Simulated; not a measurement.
# A hole started on a pair of Br atoms pulled together in LaBr3 (P6_3/m)

Aim: find out whether an added hole stays on a pair of Br atoms pulled together in LaBr3 (P6_3/m) by distorting the lattice there, how its energy compares with the band edge, and how the answer depends on the level of theory. The model is a cell of 48 host atoms.

Calculated with an electronic-structure code; plane-wave PAW DFT, PBE0 form with 0.215 exact exchange; relaxation of all atoms of a supercell at fixed charge in a uniform background; PAW set soft_1.

In doubt: the hybrid run may have settled on a false gap or state, so the values of those runs are not to be relied on; a hybrid run on one k-point, which bears on gaps, levels and energies.

### 1. Set-up

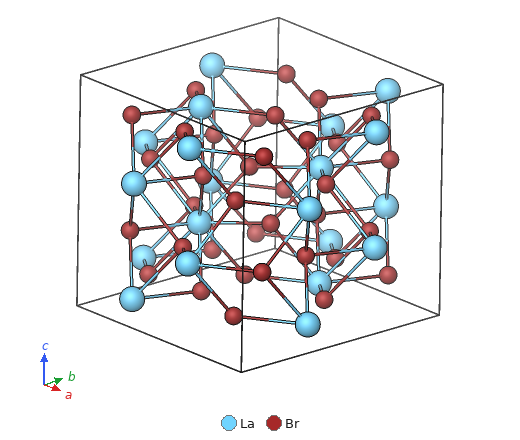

The starting structure, seen slightly off an axis (lanthanum blue, bromine red). Some periodic images of atoms are drawn too.

The cell holds 48 atoms: 12 La and 36 Br. Its edges and angles: a = 13.725 Å, b = 13.725 Å, c = 8.902 Å, α = 90.0°, β = 90.0°, γ = 120.0°. It derives from LaBr3 (space group P6_3/m). Nearest the centre at fractional (0.500, 0.500, 0.250): Br23 at 1.41 Å, Br20 at 1.41 Å, La3 at 2.54 Å, La5 at 2.54 Å, Br8 at 3.14 Å, Br14 at 3.14 Å, Br44 at 3.61 Å, Br47 at 3.61 Å. The cell carries charge +1.

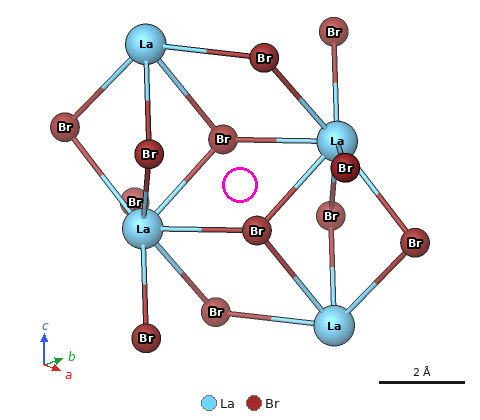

The atoms within 5 Å of the centre. A ring marks the centre wherever it is empty.

Screening for the image-charge correction: ε∞ = (4.50, 4.50, 4.95), ε0 = (8.78, 8.78, 11.43), computed on the host (DFPT, PBEsol).

The cell's shortest repeat is 8.9 Å.

The centre named in tables marks the trial (a pair of Br atoms pulled together), and distances without another origin count from it. The distances above are those of the displaced start.

### 2. Relaxation with the hole, PBE0 (α = 0.215)

A share of exact exchange removes much of the self-interaction that would spread the carrier over the cell. Its share α is set to 1/ε∞ of the host. A carrier doesn't trap itself from the perfect lattice, where equivalent sites compete, so the atoms around the trial site start displaced and the spin starts there. The total moment is locked to that of one carrier.

The input, qp1_M1_trap.hrelax/input.yaml:

```yaml
crystal:
  lattice:
    - [11.88624184, 6.86252498, 0.0]
    - [-11.88624189, 6.8625249, 0.0]
    - [0.0, 0.0, 8.90244056]
  atoms:
    - { symbol: La, position: [0.0, 0.333333, 0.375] }
    - { symbol: La, position: [0.333333, 0.0, 0.375] }
    - { symbol: La, position: [0.666667, 0.666667, 0.375] }
    - { symbol: La, position: [0.0, 0.666667, 0.125] }
    - { symbol: La, position: [0.333333, 0.333333, 0.125] }
    - { symbol: La, position: [0.666667, 0.0, 0.125] }
    - { symbol: Br, position: [0.104732, 0.595307, 0.375] }
    - { symbol: Br, position: [0.438066, 0.261974, 0.375] }
    - { symbol: Br, position: [0.771399, 0.928641, 0.375] }
    - { symbol: Br, position: [0.176092, 0.438066, 0.125] }
    - { symbol: Br, position: [0.509425, 0.104732, 0.125] }
    - { symbol: Br, position: [0.842759, 0.771399, 0.125] }
    - { symbol: Br, position: [0.228601, 0.071359, 0.125] }
    - { symbol: Br, position: [0.561934, 0.738026, 0.125] }
    - { symbol: Br, position: [0.895268, 0.404693, 0.125] }
    - { symbol: Br, position: [0.157241, 0.228601, 0.375] }
    - { symbol: Br, position: [0.490575, 0.895268, 0.375] }
    - { symbol: Br, position: [0.823908, 0.561934, 0.375] }
    - { symbol: Br, position: [0.071359, 0.842759, 0.375] }
    - { symbol: Br, position: [0.423994, 0.50761, 0.349726], spin: 0.5 }
    - { symbol: Br, position: [0.738026, 0.176092, 0.375] }
    - { symbol: Br, position: [0.261974, 0.823908, 0.125] }
    - { symbol: Br, position: [0.576006, 0.49239, 0.150274], spin: 0.5 }
    - { symbol: Br, position: [0.928641, 0.157241, 0.125] }
    - { symbol: La, position: [0.0, 0.333333, 0.875] }
    - { symbol: La, position: [0.333333, 0.0, 0.875] }
    - { symbol: La, position: [0.666667, 0.666667, 0.875] }
    - { symbol: La, position: [0.0, 0.666667, 0.625] }
    - { symbol: La, position: [0.333333, 0.333333, 0.625] }
    - { symbol: La, position: [0.666667, 0.0, 0.625] }
    - { symbol: Br, position: [0.104732, 0.595307, 0.875] }
    - { symbol: Br, position: [0.438066, 0.261974, 0.875] }
    - { symbol: Br, position: [0.771399, 0.928641, 0.875] }
    - { symbol: Br, position: [0.176092, 0.438066, 0.625] }
    - { symbol: Br, position: [0.509425, 0.104732, 0.625] }
    - { symbol: Br, position: [0.842759, 0.771399, 0.625] }
    - { symbol: Br, position: [0.228601, 0.071359, 0.625] }
    - { symbol: Br, position: [0.561934, 0.738026, 0.625] }
    - { symbol: Br, position: [0.895268, 0.404693, 0.625] }
    - { symbol: Br, position: [0.157241, 0.228601, 0.875] }
    - { symbol: Br, position: [0.490575, 0.895268, 0.875] }
    - { symbol: Br, position: [0.823908, 0.561934, 0.875] }
    - { symbol: Br, position: [0.071359, 0.842759, 0.875] }
    - { symbol: Br, position: [0.404693, 0.509425, 0.875] }
    - { symbol: Br, position: [0.738026, 0.176092, 0.875] }
    - { symbol: Br, position: [0.261974, 0.823908, 0.625] }
    - { symbol: Br, position: [0.595307, 0.490575, 0.625] }
    - { symbol: Br, position: [0.928641, 0.157241, 0.625] }
  host:
    repeats: [1, 1, 2]
    atoms:
      - { symbol: La, position: [0.0, 0.333333, 0.75] }
      - { symbol: La, position: [0.333333, 0.0, 0.75] }
      # ... 22 more atoms of the perfect host
total_charge: 1
basis:
  ecutwfc: 420
  xc_grid: 2
hamiltonian:
  xc: { preset: pbe0, exx: 0.215 }
  pseudopotentials: { kind: paw, paw: { folder: soft_1 } }
kpoints:
  mp_grid: { grid: [1, 1, 1] }
magnetization:
  spin_polarized: true
  initial_magnetization: 1
  spin_locking: { lock_magnetization: hard }
scf:
  occupations: { method: fixed }
  max_iter: 60
output:
  forces: true
  charged_corrections:
    epsilon: [4.5, 4.5, 4.95]
    static_epsilon: [8.78, 8.78, 11.43]
    defect_position: [0.5, 0.5, 0.25]
relax:
  f_tol: 0.03
  max_steps: 45
  random_displacement: { amplitude: 0.02, seed: 1069 }
checkpoint:
  write: "../qp1_M1_trap.hrelax.run"
  compress: false
  write_wavefunctions: true
  write_every: 100000
```

The run is started by

```sh
$ dft run input.yaml --threads 8 --pin off --max-ram 17899MiB --backend cpu --events-out ev --progress --plain --runs-dir out
```

Numbers of over 12 decimals in the logs are rounded to 6 here.

The program printed:

```text
[... repeated set-up lines and file paths are left out, and long positions are rounded to six places ...]
Engine: dft, aarch64-unknown-linux-gnu
Pseudopotentials: kind: paw
Pseudopotential: La, paw, valence charge 11, recommended cutoff 420 eV (normal), soft_1/La.paw
Pseudopotential: Br, paw, valence charge 7, recommended cutoff 420 eV (normal), soft_1/Br.paw
Functional definition: unnamed
  parameter a_1 = 0.215
  exchange = (1 - a_1)*pbe_x + a_1*exact_x
  correlation = pbe_c
davidson cushion auto → on  (no smearing: the cushion is to keep the highest requested band from converging to the state above it; pin scf.eigensolver.cushion to override)
Crystal: 48 atoms, lattice volume = 1452.338 Å³
Basis set: ecut = 420 eV, 28373 PW (Γ), exchange–correlation on 192×192×120 points (8 copies of the dense FFT grid, shifted against one another)
Bands: 240, of which v1, the nominal top of the filled ones, is band 192 counted from 1 (191 counted from 0)
Symmetry: 1 space group operations
k-points: 1
Non-local potential: La, projectors of the file, l = 0: 3, l = 1: 2, l = 2: 2, l = 3: 3
Non-local potential: Br, projectors of the file, l = 0: 2, l = 1: 2, l = 2: 2
PAW form: soft (Blöchl's): semilocal exchange-correlation on the pseudo side does not see the compensation charge
PAW frozen core: La, regenerated for the run's functional, and the local potential with it (the file was generated under x = pbe(κ = 0.804, μ = 0.219515), c = pbe(β = 0.066725))
PAW frozen core: Br, regenerated for the run's functional, and the local potential with it (the file was generated under x = pbe(κ = 0.804, μ = 0.219515), c = pbe(β = 0.066725))
PAW one-centre angular grid: La, 590 points (default); XC on 64 Gauss nodes
PAW one-centre angular grid: Br, 110 points (default); XC on 64 Gauss nodes
Initial density: superposition of atomic densities (chi_scale 0.1, normalization cell, long waves kept (reshape's long-wave potential 0.06 eV rms))
Starting moments: Σ|m| = 1 μB on 2 of 48 sites
Initial wavefunctions: pseudopotential atomic-orbital guess
Functional: x = pbe(κ = 0.804, μ = 0.219515), c = pbe(β = 0.066725), warm-up for x = 0.785 pbe(κ = 0.804, μ = 0.219515) + 0.215 exact, c = pbe(β = 0.066725)
SCF iter   1: F=—  HF=-175343.961075 eV  |F-HF|=—  |Δ(HF+E_count)|=         —  Δρ=9.67e-2 (↑9.67e-2 ↓9.32e-2)  dr2=1.10e3  dr2_m=1.69e-1  M=1.000 μB ∫|m|=1.295 μB  β_m=0.30  ethr=1.00e-1  ⟨swp⟩=3.0  Hψ=1435  notcnv=0
preconditioner: auto → none  [insulator: Δε(μ)=0.004 eV  Ē_g=7.233 eV  n_scr=258 (ndim 8)  ℏωp=18.5 eV  f_vac=0.055]
SCF iter   2: F=—  HF=-175418.544204 eV  |F-HF|=—  |Δ(HF+E_count)|=    7.46e1  Δρ=4.62e-2 (↑4.62e-2 ↓4.56e-2)  dr2=2.63e2  dr2_m=9.35e-2  M=1.000 μB ∫|m|=1.208 μB  β_m=0.25  ethr=1.00e-1  ⟨swp⟩=7.0  Hψ=1780  notcnv=0
SCF iter   3: F=—  HF=-175338.417893 eV  |F-HF|=—  |Δ(HF+E_count)|=    8.01e1  Δρ=3.10e-2 (↑3.10e-2 ↓3.03e-2)  dr2=9.84e1  dr2_m=4.47e-2  M=1.000 μB ∫|m|=1.109 μB  β_m=0.37  ethr=6.87e-2  ⟨swp⟩=5.0  Hψ=1142  notcnv=0
SCF iter   4: F=—  HF=-175310.433247 eV  |F-HF|=—  |Δ(HF+E_count)|=    2.80e1  Δρ=2.06e-2 (↑2.06e-2 ↓2.01e-2)  dr2=3.69e1  dr2_m=2.29e-2  M=1.000 μB ∫|m|=1.166 μB  β_m=0.68  ethr=2.57e-2  ⟨swp⟩=6.0  Hψ=1266  notcnv=0  defer=51
SCF iter   5: F=—  HF=-175308.290730 eV  |F-HF|=—  |Δ(HF+E_count)|=    2.14e0  Δρ=1.70e-2 (↑1.63e-2 ↓1.70e-2)  dr2=3.31e1  dr2_m=1.00e-1  M=1.000 μB ∫|m|=1.189 μB  β_m=0.52  ethr=9.63e-3  ⟨swp⟩=6.0  Hψ=1240  notcnv=0  defer=38
SCF iter   6: F=—  HF=-175301.134252 eV  |F-HF|=—  |Δ(HF+E_count)|=    7.16e0  Δρ=1.07e-2 (↑9.96e-3 ↓1.07e-2)  dr2=1.07e1  dr2_m=6.12e-2  M=1.000 μB ∫|m|=1.158 μB  β_m=0.53  ethr=8.63e-3  ⟨swp⟩=15.5  Hψ=1671  notcnv=0
SCF iter   7: F=—  HF=-175299.460556 eV  |F-HF|=—  |Δ(HF+E_count)|=    1.67e0  Δρ=6.23e-3 (↑5.98e-3 ↓6.23e-3)  dr2=3.38e0  dr2_m=2.73e-2  M=1.000 μB ∫|m|=1.144 μB  β_m=0.55  ethr=2.80e-3  ⟨swp⟩=8.0  Hψ=1467  notcnv=0  defer=2
SCF iter   8: F=—  HF=-175299.201808 eV  |F-HF|=—  |Δ(HF+E_count)|=   2.59e-1  Δρ=5.19e-3 (↑3.61e-3 ↓5.19e-3)  dr2=2.27e0  dr2_m=3.93e-2  M=1.000 μB ∫|m|=1.099 μB  β_m=0.44  ethr=8.83e-4  ⟨swp⟩=4.0  Hψ=1371  notcnv=0  defer=96
SCF iter   9: F=—  HF=-175299.064798 eV  |F-HF|=—  |Δ(HF+E_count)|=   1.37e-1  Δρ=3.61e-3 (↑3.22e-3 ↓3.61e-3)  dr2=1.06e0  dr2_m=1.58e-2  M=1.000 μB ∫|m|=1.128 μB  β_m=0.41  ethr=5.92e-4  ⟨swp⟩=17.5  Hψ=1855  notcnv=4  defer=2
SCF iter  10: F=—  HF=-175298.785526 eV  |F-HF|=—  |Δ(HF+E_count)|=   2.79e-1  Δρ=2.10e-3 (↑4.80e-4 ↓2.10e-3)  dr2=3.02e-1  dr2_m=1.26e-2  M=1.000 μB ∫|m|=1.090 μB  β_m=0.37  ethr=2.76e-4  ⟨swp⟩=4.5  Hψ=1438  notcnv=0  defer=48
SCF iter  11: F=—  HF=-175298.791358 eV  |F-HF|=—  |Δ(HF+E_count)|=   5.83e-3  Δρ=1.70e-3 (↑3.99e-4 ↓1.70e-3)  dr2=1.97e-1  dr2_m=8.57e-3  M=1.000 μB ∫|m|=1.118 μB  β_m=0.33  ethr=7.89e-5  ⟨swp⟩=9.0  Hψ=1456  notcnv=0  defer=29
SCF iter  12: F=—  HF=-175298.777748 eV  |F-HF|=—  |Δ(HF+E_count)|=   1.36e-2  Δρ=6.26e-4 (↑2.47e-4 ↓6.26e-4)  dr2=2.35e-2  dr2_m=1.08e-3  M=1.000 μB ∫|m|=1.110 μB  β_m=0.38  ethr=5.15e-5  ⟨swp⟩=7.0  Hψ=1191  notcnv=0  defer=3
SCF iter  13: F=—  HF=-175298.776958 eV  |F-HF|=—  |Δ(HF+E_count)|=   7.90e-4  Δρ=5.11e-4 (↑1.39e-4 ↓5.11e-4)  dr2=1.65e-2  dr2_m=8.12e-4  M=1.000 μB ∫|m|=1.111 μB  β_m=0.43  ethr=6.14e-6  ⟨swp⟩=7.5  Hψ=1296  notcnv=0  defer=36
iter 14 solved again at ethr=9.64e-8 eV; its pass at ethr=4.32e-6 eV (dr2=3.69e-4 eV) is discarded
SCF iter  14: F=—  HF=-175298.776660 eV  |F-HF|=—  |Δ(HF+E_count)|=   2.98e-4  Δρ=7.58e-5 (↑7.58e-5 ↓7.37e-5)  dr2=6.36e-4  dr2_m=3.10e-5  M=1.000 μB ∫|m|=1.113 μB  β_m=0.37  ethr=9.64e-8  ⟨swp⟩=6.5  Hψ=3149  notcnv=0
eigensolver tolerance schedule calibrated: the retry pair's looser diagonalisation under-reported the residual by θ = 0.42 (0.25/decade); [...]
SCF iter  15: F=—  HF=-175298.776567 eV  |F-HF|=—  |Δ(HF+E_count)|=   9.21e-5  Δρ=4.61e-5 (↑4.61e-5 ↓4.27e-5)  dr2=1.32e-4  dr2_m=1.54e-5  M=1.000 μB ∫|m|=1.114 μB  β_m=0.40  ethr=2.58e-8  ⟨swp⟩=6.0  Hψ=1863  notcnv=0
SCF iter  16: F=—  HF=-175298.776561 eV  |F-HF|=—  |Δ(HF+E_count)|=   6.42e-6  Δρ=2.86e-5 (↑2.61e-5 ↓2.86e-5)  dr2=3.46e-5  dr2_m=7.51e-6  M=1.000 μB ∫|m|=1.115 μB  β_m=0.39  ethr=5.34e-9  ⟨swp⟩=6.0  Hψ=1977  notcnv=0
SCF iter  17: F=—  HF=-175298.776568 eV  |F-HF|=—  |Δ(HF+E_count)|=   6.69e-6  Δρ=1.83e-5 (↑1.42e-5 ↓1.83e-5)  dr2=2.20e-5  dr2_m=2.48e-6  M=1.000 μB ∫|m|=1.115 μB  β_m=0.33  ethr=1.40e-9  ⟨swp⟩=5.0  Hψ=1896  notcnv=0
SCF iter  18: F=—  HF=-175298.776568 eV  |F-HF|=—  |Δ(HF+E_count)|=   4.55e-8  Δρ=9.42e-6 (↑9.42e-6 ↓8.44e-6)  dr2=3.16e-6  dr2_m=6.54e-7  M=1.000 μB ∫|m|=1.116 μB  β_m=0.31  ethr=8.91e-10  ⟨swp⟩=6.0  Hψ=1919  notcnv=0
[...]
SCF iter   6: F=—  HF=-175394.542819 eV  |F-HF|=—  |Δ(HF+E_count)|=   3.86e-6  Δρ=7.44e-6 (↑6.29e-6 ↓7.44e-6)  dr2=2.59e-6  dr2_m=1.95e-7  M=1.000 μB ∫|m|=1.218 μB  β_m=0.61  ethr=4.03e-9  ⟨swp⟩=4.0  Hψ=1427  notcnv=0  defer=96
SCF iter   7: F=-175394.542819 eV  HF=-175394.542819 eV  |F-HF|=6.87e-7  |Δ(HF+E_count)|=   2.91e-7  Δρ=3.16e-6 (↑2.59e-6 ↓3.16e-6)  dr2=9.30e-7  dr2_m=5.58e-8  M=1.000 μB ∫|m|=1.218 μB  ethr=5.89e-10  ⟨swp⟩=10.5  Hψ=1927  notcnv=0
SCF 28 stopped early in 7 iterations: F = -175394.542819 eV  dr2 = 9.30e-7
  Residual-converged pass: ⟨swp⟩=3.0  Hψ=1075  notcnv=0  max |occ|·‖R‖ = 5.7e-6 eV (tolerance 6.7e-6 eV)  dr2=9.43e-7  dr2_m=5.61e-8  dr2_onsite=1.15e-8  max |Δocc| = 0.0e0
hybrid outer 1: dexx = +4.807e-2 eV, tail = 2.30e-5 eV
SCF iter   1: F=—  HF=-175394.542866 eV  |F-HF|=—  |Δ(HF+E_count)|=         —  Δρ=3.13e-6 (↑2.79e-6 ↓3.13e-6)  dr2=5.71e-7  dr2_m=1.94e-8  M=1.000 μB ∫|m|=1.218 μB  β_m=0.30  ethr=3.00e-8  ⟨swp⟩=5.0  Hψ=1265  notcnv=0
SCF iter   2: F=—  HF=-175394.542867 eV  |F-HF|=—  |Δ(HF+E_count)|=   8.51e-7  Δρ=2.82e-6 (↑2.13e-6 ↓2.82e-6)  dr2=2.77e-7  dr2_m=2.44e-8  M=1.000 μB ∫|m|=1.218 μB  β_m=0.47  ethr=1.29e-10  ⟨swp⟩=5.0  Hψ=1980  notcnv=0  defer=96
SCF iter   3: F=—  HF=-175394.542867 eV  |F-HF|=—  |Δ(HF+E_count)|=   1.29e-7  Δρ=1.78e-6 (↑1.21e-6 ↓1.78e-6)  dr2=6.55e-8  dr2_m=1.43e-8  M=1.000 μB ∫|m|=1.218 μB  β_m=0.59  ethr=5.63e-11  ⟨swp⟩=13.5  Hψ=1854  notcnv=0  defer=2
SCF iter   4: F=—  HF=-175394.542867 eV  |F-HF|=—  |Δ(HF+E_count)|=   6.72e-8  Δρ=1.10e-6 (↑5.83e-7 ↓1.10e-6)  dr2=4.26e-8  dr2_m=6.88e-9  M=1.000 μB ∫|m|=1.218 μB  β_m=0.80  ethr=1.05e-11  ⟨swp⟩=10.0  Hψ=1831  notcnv=0  defer=48
SCF iter   5: F=-175394.542867 eV  HF=-175394.542867 eV  |F-HF|=1.02e-8  |Δ(HF+E_count)|=   6.98e-8  Δρ=5.30e-7 (↑2.81e-7 ↓5.30e-7)  dr2=2.63e-8  dr2_m=1.49e-9  M=1.000 μB ∫|m|=1.218 μB  ethr=5.22e-12  ⟨swp⟩=5.0  Hψ=1837  notcnv=0  defer=96
SCF 29 converged in 5 iterations: F = -175394.542867 eV  dr2 = 2.63e-8
  Residual-converged pass: ⟨swp⟩=1.5  Hψ=577  notcnv=0  max |occ|·‖R‖ = 4.3e-6 eV (tolerance 4.3e-6 eV)  dr2=2.63e-8  dr2_m=1.49e-9  dr2_onsite=3.20e-10  max |Δocc| = 0.0e0
hybrid outer 2: dexx = +1.462e-6 eV, tail = 5.98e-8 eV, Δε = 1.12e-4 eV (about 8.75e-6 eV left of the loop's levels), ΔF = 1.48e-3 eV/Å (tail 2.90e-3)
the filled states extend beyond the cell (their overlap across the Brillouin zone is 0.001, against 0 in a metal and nearly 1 for localised states). With one k-point a hybrid's gap, moments and forces can then be wrong. [...]
this state was not tested for a lower state beside it, because the functional holds exact exchange (a hybrid, or Hartree-Fock), whose exchange loop this test does not read (fock_operator); [...]
relax step  10: F+E_penalty+E_count = -175394.54286687 eV  Δ(F+E_penalty+E_count) = -8.109e-4 eV  max|allowed force component| = 1.660e-2 eV/Å  Δτ_max = 0.0138 Å  (12 SCF iters, accepted)
hybrid SCF converged: 2 outer / 12 inner (+0 warm-up), last move |dexx| = 1.46e-6 eV, tail = 5.98e-8 eV
Magnetization: 1.0000 μB (192.0000 up, 191.0000 down)
Absolute magnetization: 1.2020 μB (∫|ρ↑−ρ↓|, with the PAW one-centre terms)
Spin contamination: 0.0009 ħ² per cell (⟨S²⟩ above its minimum at these occupations)
Per-site moments (μB) at R_I (Å): [(-0.00174961, 1.263188), (-0.00149313, 1.264346), (-0.00182332, 1.263648), [... 45 left out ...]
Free energy (F): -175394.542867 eV
Harris-Foulkes:  -175394.542867 eV  (|F-HF|=1.02e-8)
Internal energy: -175394.542867 eV  (E = F + TS)
E sigma→0 (E₀):  -175394.542867 eV
Fermi energy:    3.913204 (↑ 3.897542, ↓ 3.913204) eV
--- Per-component energies (eV) ---
  E_band       = -1881.514098
  E_kinetic    = 6951.759532
  E_local      = -12952.462965  (includes V_loc(G=0)·N_el)
  E_nonlocal   = 2879.121583
  E_hartree    = 4263.975717
  E_xc         = -7057.299304
  E_vxc        = -4568.489100  (∫ρ·V_xc dr)
  E_exx        = -771.824315  (= α·E_x^exact, valence–valence)
  E_paw        = -149355.006293  (= ΣΔE_a)
  E_vpaw       = -1175.746181  (= ΣTr[D̂ρ^β])
  E_aug_tail   = -0.000054  (compensation charges beyond the density's cutoff)
  E_ewald      = -19340.322328
  E_core_change = -12.484441  (= ΣΔE_core)
  E_smearing   = -0.000000  (= −TS)
  E_closure    = 0.000000  (closes the sum)
  E_deformation_potential = 12.568743  (in the stress; not in F)
  Σ components = -175394.542867   (vs F -175394.542867, Δ=0.00e0)
--- Forces (eV/Å), atoms counted from 1 ---
  atom   1  La    -0.00418991     0.01445652     0.00493027
  atom   2  La    -0.00957754     0.00595642     0.00097149
  atom   3  La     0.00318373     0.00333938     0.00504580
  [... 1 atom left out ...]
  atom   5  La    -0.00250915    -0.00319647    -0.00343084
  [... 2 atoms left out ...]
  atom   8  Br     0.00491281    -0.00522508     0.00074783
  [... 5 atoms left out ...]
  atom  14  Br    -0.00585860     0.00532854    -0.00163387
  [... 5 atoms left out ...]
  atom  20  Br    -0.00128598     0.01514332    -0.00293377
  [... 2 atoms left out ...]
  atom  23  Br     0.00152606    -0.01545129     0.00173482
  [... 3 atoms left out ...]
  atom  27  La     0.00582539    -0.00544023    -0.00336218
  [... 1 atom left out ...]
  atom  29  La    -0.00472900     0.00604935     0.00218144
  [... 14 atoms left out ...]
  atom  44  Br    -0.00368151     0.00402000    -0.00530959
  [... 2 atoms left out ...]
  atom  47  Br     0.00325430    -0.00415452     0.00507117
  [... 1 atom left out ...]
  max |Σ_I F_I| component: 3.76e-6 eV/Å
--- Charged-cell corrections in eV (Makov–Payne, q = +1.000 e, ε = [8.780, 8.780, 11.430]) ---
  F (periodic)     = -175394.542867  (uncorrected; the corrections below are reported, never added to it)
  E_corr1          = +0.173930  (monopole, q²α_M/2ε̄L, of the cell on which ε is isotropic)
  F Makov-Payne    = -175394.368937  (F + E_corr1; no measured alignment; for a localised charge, not one spread in a band: unchecked)
  no potential alignment in this run, which stands beside a crystal: run the host's input off dft write-host-input, and read the two finished runs by dft place-levels (neither reads a slab, a wire or a sheet, whose cell leaves a vacuum)
--- Band table (eV) ---
  k-point 0 ↑: bands = ["-29.5368", "-29.5341", "-29.5294", "-29.5273", [... 210 left out ...] "9.9462", "9.9463", "9.9496", "9.9497"]
  k-point 0 ↓: bands = ["-29.5374", "-29.5347", "-29.5300", "-29.5278", [... 210 left out ...] "9.9454", "9.9455", "9.9489", "9.9490"]
  guard bands above this table: 22 of the run's 240 bands. The solve was not asked for them (output.publish_guard_bands: true or output.eigenvalues: true publishes all)
--- Relaxed structure (10 steps of the walk, 8 accepted, 0 SCFs on fresh bases) ---
  F+E_penalty+E_count = -175394.54286687 eV   max|allowed force component| = 1.660e-2 eV/Å
  atoms:
    - { symbol: La, position: [0.000381, 0.333562, 0.374940] }
    - { symbol: La, position: [0.333652, 2.8809819640485124e-6, 0.374940] }
    - { symbol: La, position: [0.667594, 0.668014, 0.374908] }
    [... 1 atom left out ...]
    - { symbol: La, position: [0.332639, 0.332143, 0.125052] }
    [... 2 atoms left out ...]
    - { symbol: Br, position: [0.439492, 0.263065, 0.374951] }
    [... 5 atoms left out ...]
    - { symbol: Br, position: [0.560731, 0.737076, 0.125053] }
    [... 5 atoms left out ...]
    - { symbol: Br, position: [0.402776, 0.508112, 0.374995] }
    [... 2 atoms left out ...]
    - { symbol: Br, position: [0.597445, 0.492036, 0.125014] }
    [... 3 atoms left out ...]
    - { symbol: La, position: [0.667671, 0.668106, 0.875006] }
    [... 1 atom left out ...]
    - { symbol: La, position: [0.332530, 0.332038, 0.624975] }
    [... 14 atoms left out ...]
    - { symbol: Br, position: [0.403012, 0.508227, 0.875200] }
    [... 2 atoms left out ...]
    - { symbol: Br, position: [0.597220, 0.491937, 0.624783] }
    [... 1 atom left out ...]
```

It took 30 min on 8 threads of Arm Neoverse V1, shared host; peak memory 3.9 GiB; 3.8 h of CPU time.

(Continued in part 2 of 2.)

[Logs are printed without paths, hosts, clocks, repeated set-up lines and the standing remarks that a program may print on its own settings, such as how far it seeks lower states.]

[Hosts, paths, dates, database ids (printed as entryN), source tags and the programs' standing remarks are cut or masked in the printed files.]

[For some hosts the program warned that the k-mesh of the response run may be too coarse for force constants and the static dielectric constant; such warnings are not shown here.]
